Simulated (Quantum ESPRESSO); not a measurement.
## Magnetic state of RbCo2Se2 from several starts

Wanted: the moments of RbCo2Se2 and the energy of each order that was tried.

Calculated with Quantum ESPRESSO 7.5; PBE with U = 3.5 eV on Co d (ortho-atomic projectors); plane waves with GBRV 1.5 PBE potentials, no spin-orbit coupling.

## (1) Starting point

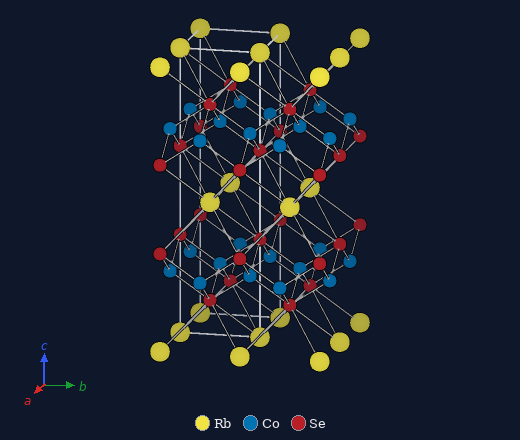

The cell as given, slightly off an axis (rubidium yellow, cobalt blue, selenium red). 2×2×1 cells are drawn. This picture shows the conventional cell, with its axes. Some periodic images of atoms are drawn too.

The cell comes from Materials Project 2023-11-01, a database of computed structures, and need not be the stable phase.

## (2) Run 1 (ferro ++)

The signs are those of the starting moments on the seeded atoms, the atoms that are given a moment.

Contents of pw.in:

```
&CONTROL
  calculation = 'scf'
  prefix = 'pwscf'
  outdir = './tmp'
  pseudo_dir = './pseudo'
  disk_io = 'nowf'
/
&SYSTEM
  ibrav = 0
  celldm(1) = 8
  nat = 5
  ntyp = 3
  ecutwfc = 40
  ecutrho = 280
  nbnd = 40
  occupations = 'smearing'
  smearing = 'fd'
  degauss = 0.00367493
  nspin = 2
  starting_magnetization(1) = 0
  starting_magnetization(2) = 0.1765
  starting_magnetization(3) = 0
/
&ELECTRONS
  conv_thr = 1d-08
  electron_maxstep = 150
  mixing_beta = 0.3
/
ATOMIC_SPECIES
Rb     85.4678 rb_pbe_v1.uspp.F.UPF
Co     58.9332 co_pbe_v1.2.uspp.F.UPF
Se     78.9710 se_pbe_v1.uspp.F.UPF
CELL_PARAMETERS alat
  -0.4626793632745    0.4626793632745    1.6478676368394
   0.4626793632745   -0.4626793632745    1.6478676368394
   0.4626793632745    0.4626793632745   -1.6478676368394
ATOMIC_POSITIONS crystal
Rb      0.0000000000    0.0000000000    0.0000000000
Co      0.7500000000    0.2500000000    0.5000000000
Co      0.2500000000    0.7500000000    0.5000000000
Se      0.3440850000    0.3440850000    0.0000000000
Se      0.6559150000    0.6559150000    0.0000000000
K_POINTS automatic
8 8 8 0 0 0
HUBBARD {ortho-atomic}
U Co-3d 3.5000
```

Run with:

```
$ OMP_NUM_THREADS=1 mpirun -n 4 pw.x -nk 4 -in pw.in > pw.out
```

What it wrote:

```text
Program PWSCF v.7.5 starts
     [... lines left out ...]
     number of atoms/cell      =            5
     [... lines left out ...]
     number of electrons       =        55.00
     number of Kohn-Sham states=           40
     kinetic-energy cutoff     =      40.0000  Ry
     charge density cutoff     =     280.0000  Ry
     scf convergence threshold =      1.0E-08
     [... lines left out ...]
     16 Sym. Ops., with inversion, found
     [... lines left out ...]
     number of k points=    59  Fermi-Dirac smearing, width (Ry)=  0.0037
     [... lines left out ...]
     iteration # 50     ecut=    40.00 Ry     beta= 0.30
     [... lines left out ...]
[key lines of the parts left out:]
total energy              =    -737.14439878 Ry
total magnetization       =     4.86 Bohr mag/cell
```

Run time: 8.7 min. Hardware: 4 MPI ranks of Intel Xeon Platinum 8375C at 2.90GHz (Ice Lake), shared host; peak memory 1.1 GiB.

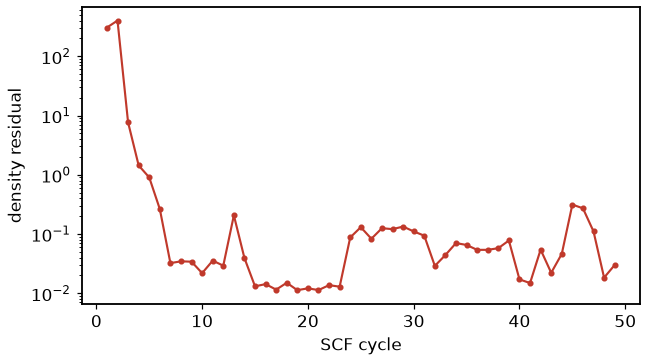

Residual by cycle in this run.

The run was cut off at its time limit.

After 49 cycles the residual stands at 0.030.

## (3) Run 2 (antiferro q=(0,1/2,0) +−+−)

The cell is doubled to 10 atoms to hold this order. The wavevector q is in fractions of the reciprocal vectors of the crystal's primitive cell, as the cells of these inputs are built from it; moments change sign between cells as cos(2π q·R).

Contents of pw.in:

```
&CONTROL
  calculation = 'scf'
  prefix = 'pwscf'
  outdir = './tmp'
  pseudo_dir = './pseudo'
  disk_io = 'nowf'
/
&SYSTEM
  ibrav = 0
  celldm(1) = 8
  nat = 10
  ntyp = 4
  ecutwfc = 40
  ecutrho = 280
  nbnd = 70
  occupations = 'smearing'
  smearing = 'fd'
  degauss = 0.00367493
  nspin = 2
  starting_magnetization(1) = 0
  starting_magnetization(2) = 0.1765
  starting_magnetization(3) = -0.1765
  starting_magnetization(4) = 0
/
&ELECTRONS
  conv_thr = 2d-08
  electron_maxstep = 150
  mixing_beta = 0.3
/
ATOMIC_SPECIES
Rb     85.4678 rb_pbe_v1.uspp.F.UPF
Co1    58.9332 co_pbe_v1.2.uspp.F.UPF
Co2    58.9332 co_pbe_v1.2.uspp.F.UPF
Se     78.9710 se_pbe_v1.uspp.F.UPF
CELL_PARAMETERS alat
  -0.4626793632745    0.4626793632745    1.6478676368394
   0.9253587265491   -0.9253587265491    3.2957352736788
   0.4626793632745    0.4626793632745   -1.6478676368394
ATOMIC_POSITIONS crystal
Rb      0.0000000000    0.0000000000    0.0000000000
Rb      0.0000000000    0.5000000000    0.0000000000
Co1     0.7500000000    0.1250000000    0.5000000000
Co2     0.7500000000    0.6250000000    0.5000000000
Co1     0.2500000000    0.3750000000    0.5000000000
Co2     0.2500000000    0.8750000000    0.5000000000
Se      0.3440850000    0.1720425000    0.0000000000
Se      0.3440850000    0.6720425000    0.0000000000
Se      0.6559150000    0.3279575000    0.0000000000
Se      0.6559150000    0.8279575000    0.0000000000
K_POINTS automatic
8 4 8 0 0 0
HUBBARD {ortho-atomic}
U Co1-3d 3.5000
U Co2-3d 3.5000
```

What it wrote:

```text
     [... lines left out ...]
Program PWSCF v.7.5 starts
     [... lines left out ...]
     number of atoms/cell      =           10
     [... lines left out ...]
     number of electrons       =       110.00
     number of Kohn-Sham states=           70
     kinetic-energy cutoff     =      40.0000  Ry
     charge density cutoff     =     280.0000  Ry
     scf convergence threshold =      2.0E-08
     [... lines left out ...]
      4 Sym. Ops., with inversion, found ( 2 have fractional translation)
     [... lines left out ...]
     number of k points=    78  Fermi-Dirac smearing, width (Ry)=  0.0037
     [... lines left out ...]
     iteration # 30     ecut=    40.00 Ry     beta= 0.30
     [... lines left out ...]
[key lines of the parts left out:]
total energy              =   -1474.32231684 Ry
total magnetization       =    -0.03 Bohr mag/cell
```

Elapsed: 25 min, on 4 MPI ranks; peak memory 2.9 GiB.

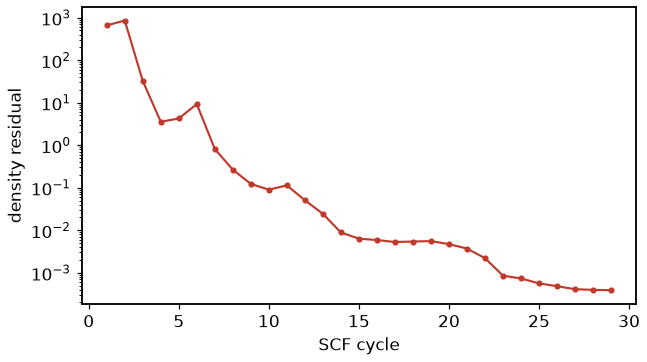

Residual by cycle in this run.

The run was cut off at its time limit.

After 29 cycles the residual stands at 3.9e-4.

## (4) Run 3, typed as antiferro +−

Contents of pw.in:

```
&CONTROL
  calculation = 'scf'
  prefix = 'pwscf'
  outdir = './tmp'
  pseudo_dir = './pseudo'
  disk_io = 'nowf'
/
&SYSTEM
  ibrav = 0
  celldm(1) = 8
  nat = 5
  ntyp = 4
  ecutwfc = 40
  ecutrho = 280
  nbnd = 37
  occupations = 'smearing'
  smearing = 'fd'
  degauss = 0.00367493
  nspin = 2
  starting_magnetization(1) = 0
  starting_magnetization(2) = 0.1765
  starting_magnetization(3) = -0.1765
  starting_magnetization(4) = 0
/
&ELECTRONS
  conv_thr = 1d-08
  electron_maxstep = 150
  mixing_beta = 0.3
/
ATOMIC_SPECIES
Rb     85.4678 rb_pbe_v1.uspp.F.UPF
Co1    58.9332 co_pbe_v1.2.uspp.F.UPF
Co2    58.9332 co_pbe_v1.2.uspp.F.UPF
Se     78.9710 se_pbe_v1.uspp.F.UPF
CELL_PARAMETERS alat
  -0.4626793632745    0.4626793632745    1.6478676368394
   0.4626793632745   -0.4626793632745    1.6478676368394
   0.4626793632745    0.4626793632745   -1.6478676368394
ATOMIC_POSITIONS crystal
Rb      0.0000000000    0.0000000000    0.0000000000
Co1     0.7500000000    0.2500000000    0.5000000000
Co2     0.2500000000    0.7500000000    0.5000000000
Se      0.3440850000    0.3440850000    0.0000000000
Se      0.6559150000    0.6559150000    0.0000000000
K_POINTS automatic
8 8 8 0 0 0
HUBBARD {ortho-atomic}
U Co1-3d 3.5000
U Co2-3d 3.5000
```

What it wrote:

```text
     [... lines left out ...]
Program PWSCF v.7.5 starts
     [... lines left out ...]
     number of atoms/cell      =            5
     [... lines left out ...]
     number of electrons       =        55.00
     number of Kohn-Sham states=           37
     kinetic-energy cutoff     =      40.0000  Ry
     charge density cutoff     =     280.0000  Ry
     scf convergence threshold =      1.0E-08
     [... lines left out ...]
      8 Sym. Ops. (no inversion) found
     [... lines left out ...]
     number of k points=    59  Fermi-Dirac smearing, width (Ry)=  0.0037
     [... lines left out ...]
     iteration # 19     ecut=    40.00 Ry     beta= 0.30
     [... lines left out ...]
     Magnetic moment per site  (integrated on atomic sphere of radius R)
     atom   1 (R=0.343)  charge=  7.8762  magn=  0.0000
     atom   2 (R=0.230)  charge= 15.3014  magn=  1.9554
     atom   3 (R=0.230)  charge= 15.3013  magn= -1.9553
     atom   4 (R=0.230)  charge=  3.4256  magn=  0.0000
     atom   5 (R=0.230)  charge=  3.4256  magn=  0.0000
     [... lines left out ...]
     Tr[ns(  2)] (up, down, total) =   4.83951  2.84467  7.68419
     [... lines left out ...]
     Tr[ns(  3)] (up, down, total) =   2.84471  4.83947  7.68418
     [... lines left out ...]
     the Fermi energy is     9.7149 ev
!    total energy              =    -737.18401140 Ry
     estimated scf accuracy    <          5.1E-09 Ry
     smearing contrib. (-TS)   =      -0.00109708 Ry
     [... lines left out ...]
     total magnetization       =     0.00 Bohr mag/cell
     absolute magnetization    =     4.29 Bohr mag/cell
     convergence has been achieved in  19 iterations
```

Wall time 3.2 min (4 MPI ranks); peak memory 1.1 GiB; 13 min of CPU time.

Spin moment in the atom's sphere by atom:

| atom | spin moment in the atom's sphere (μB) |
| --- | --- |
| Rb1 | 0.00 |
| Co2 | 1.96 |
| Co3 | -1.96 |
| Se4 | 0.00 |
| Se5 | 0.00 |

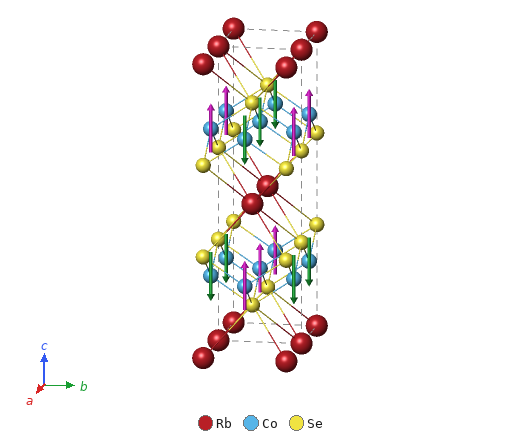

Spin moment in the atom's sphere as arrows, the longest 1.96 μB. Up and down stand for the sign. Arrows give size and sign along the axis of quantisation, drawn up and down the page. The two directions have two colours. 2×1×1 conventional cells are drawn. Some periodic images of atoms are drawn too.

This step gave:

```yaml
smearing_term_ts: 0.01493 eV
magnetization: 0 μB
absolute_magnetization: 4.287 μB
final_state: antiferromagnetic
```

## (5) Run 4 (antiferro q=(0,0,1/2) +−+−)

This order needs a doubled cell of 10 atoms.

pw.in, as its differences from that of step 4:

```diff
@@ -10,3 +10,3 @@
   celldm(1) = 8
-  nat = 5
+  nat = 10
   ntyp = 4
@@ -14,3 +14,3 @@
   ecutrho = 280
-  nbnd = 37
+  nbnd = 70
   occupations = 'smearing'
@@ -25,3 +25,3 @@
 &ELECTRONS
-  conv_thr = 1d-08
+  conv_thr = 2d-08
   electron_maxstep = 150
@@ -37,11 +37,16 @@
    0.4626793632745   -0.4626793632745    1.6478676368394
-   0.4626793632745    0.4626793632745   -1.6478676368394
+   0.9253587265491    0.9253587265491   -3.2957352736788
 ATOMIC_POSITIONS crystal
 Rb      0.0000000000    0.0000000000    0.0000000000
-Co1     0.7500000000    0.2500000000    0.5000000000
-Co2     0.2500000000    0.7500000000    0.5000000000
+Rb      0.0000000000    0.0000000000    0.5000000000
+Co1     0.7500000000    0.2500000000    0.2500000000
+Co2     0.7500000000    0.2500000000    0.7500000000
+Co1     0.2500000000    0.7500000000    0.2500000000
+Co2     0.2500000000    0.7500000000    0.7500000000
 Se      0.3440850000    0.3440850000    0.0000000000
+Se      0.3440850000    0.3440850000    0.5000000000
 Se      0.6559150000    0.6559150000    0.0000000000
+Se      0.6559150000    0.6559150000    0.5000000000
 K_POINTS automatic
-8 8 8 0 0 0
+8 8 4 0 0 0
 HUBBARD {ortho-atomic}
```

What it wrote:

```text
     [... lines left out ...]
Program PWSCF v.7.5 starts
     [... lines left out ...]
     number of atoms/cell      =           10
     [... lines left out ...]
     number of electrons       =       110.00
     number of Kohn-Sham states=           70
     kinetic-energy cutoff     =      40.0000  Ry
     charge density cutoff     =     280.0000  Ry
     scf convergence threshold =      2.0E-08
     [... lines left out ...]
      8 Sym. Ops., with inversion, found ( 4 have fractional translation)
     [... lines left out ...]
     number of k points=    55  Fermi-Dirac smearing, width (Ry)=  0.0037
     [... lines left out ...]
     iteration # 34     ecut=    40.00 Ry     beta= 0.30
     [... lines left out ...]
[key lines of the parts left out:]
total energy              =   -1474.33303836 Ry
total magnetization       =     0.47 Bohr mag/cell
```

Run time: 20 min. Hardware: 4 MPI ranks; peak memory 2.3 GiB.

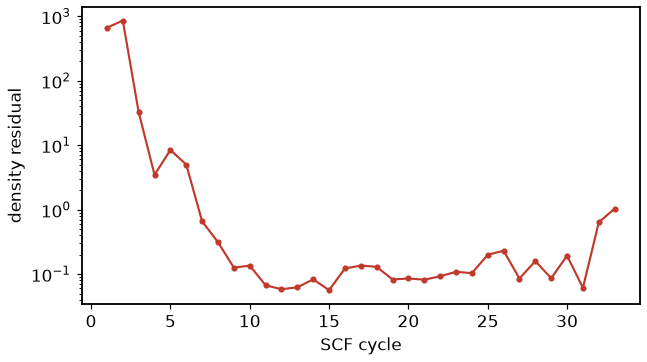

Residual by cycle in this run.

The run was cut off at its time limit.

After 33 cycles the residual stands at 1.0.

## (6) Occupations of the corrected shells in the lowest state

Occupations of the Hubbard shells:

| block | type | shell | spin | electrons | occupation numbers |
| --- | --- | --- | --- | --- | --- |
| 2 | Co1 | 3d | up | 4.84 | 0.963 0.967 0.967 0.967 0.975 |
| 2 | Co1 | 3d | down | 2.845 | 0.151 0.397 0.397 0.946 0.953 |
| 3 | Co2 | 3d | up | 2.845 | 0.151 0.397 0.397 0.946 0.953 |
| 3 | Co2 | 3d | down | 4.84 | 0.963 0.967 0.967 0.967 0.975 |

## (7) Results

```
lowest state found  : antiferromagnetic (from antiferro +-)
largest site moment : 1.96 μB
```

**Reading.** This is the lowest of 1 collinear or spinless starts, no proof of the ground state. 3 further starts did not converge.

[Logs and program files are shortened in this print: banners, set-up blocks, solver, clock and traceback lines can be left out without a mark of their own.]

[Logs are printed without paths, hosts, clocks, repeated set-up lines and the standing remarks that a program may print on its own settings, such as how far it seeks lower states.]

[Hosts, paths, dates, database ids (printed as entryN), source tags and the programs' standing remarks are cut or masked in the printed files.]

[Where a cell is said to come from a database of computed structures, the database is the Materials Project.]
